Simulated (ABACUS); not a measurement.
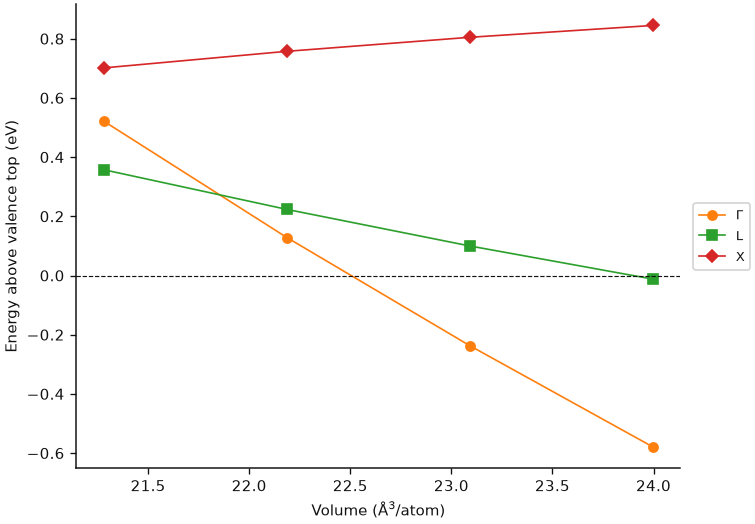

Lowest conduction level at each named k point, counted from the valence-band top at Γ. A negative value at Γ means that the s-like level, then filled, lies under the p-like triplet: the bands are inverted and there is no gap.

System: diamond-type Ge, space group Fd-3m (No. 227), 2 atoms in the primitive cell. The cell is scaled uniformly. Computed with ABACUS 3.10.1: BP86, PseudoDojo NC SR 0.5 PBE standard, no spin polarisation, no spin-orbit coupling, 6×6×6 k mesh, 1075 eV cutoff, Fermi-Dirac smearing of 0.05 eV.

### How does each level move from 21.28 Å³/atom to 24.00 Å³/atom?

Γ falls by 1.10 eV, L falls by 0.37 eV and X rises by 0.14 eV.

### Where does the gap at Γ close?

The gap at Γ closes near 22.50 Å³/atom, by interpolation; on the side of negative values the bands are inverted.

### Does the lowest of these conduction levels change place?

Going by straight lines between the points, the lowest is the one at L up to about 21.85 Å³/atom and the one at Γ beyond. With the valence top at Γ, the lowest of these transitions turns from indirect to direct near 21.85 Å³/atom.

The values:
```
       volume  Γ (eV)  L (eV)  X (eV)
21.28 Å³/atom    0.52    0.36    0.70
22.19 Å³/atom    0.13    0.22    0.76
23.09 Å³/atom   −0.24    0.10    0.81
24.00 Å³/atom   −0.58   −0.01    0.84
```

The potentials were made for another functional. Spin-orbit coupling is left out, which matters for Ge. LDA, GGA and most meta-GGA functionals understate gaps. Measured Ge has an indirect gap, with the conduction bottom at L. Measured Ge has a positive gap at its own volume; this functional understates it.

Timing: 4 timed runs behind this (BP86 equation of state; inputs of 2 atoms) took 4.7 to 5.2 s of wall time each, on 4 MPI ranks of Intel Xeon Platinum 8375C (Ice Lake). Launch command: `OMP_NUM_THREADS=1 mpirun -np 4 abacus > log`. The hosts were shared with other jobs.
